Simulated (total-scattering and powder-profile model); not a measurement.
# Distances between atoms in Au: the function G(r)

Gold (Au), cubic, space group Fm3̄m (No. 225); a = 4.070 Å. The reduced pair distribution function G(r) below was computed from this structure for X-rays, with data up to Q = 27 Å⁻¹.

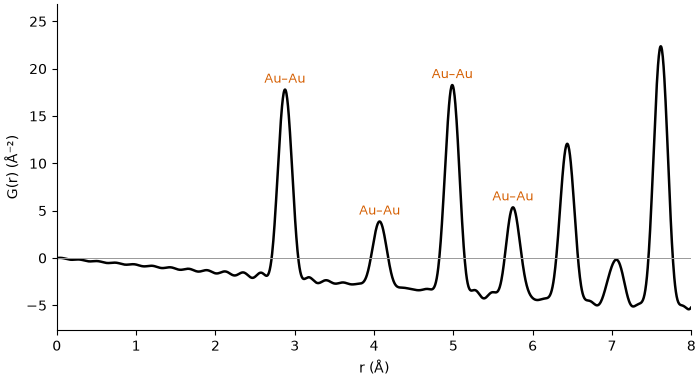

Au–Au pairs make the first peak, at 2.88 Å. In the structure Au has 12 Au neighbours at 2.88 Å. Next come Au–Au pairs at 4.07 Å. Below the first distance there are no pairs, so G(r) falls along −4πρ₀r, here with ρ₀ = 0.059 atoms/Å³; the ripples on that line and between the peaks come from the cut at Q = 27 Å⁻¹.
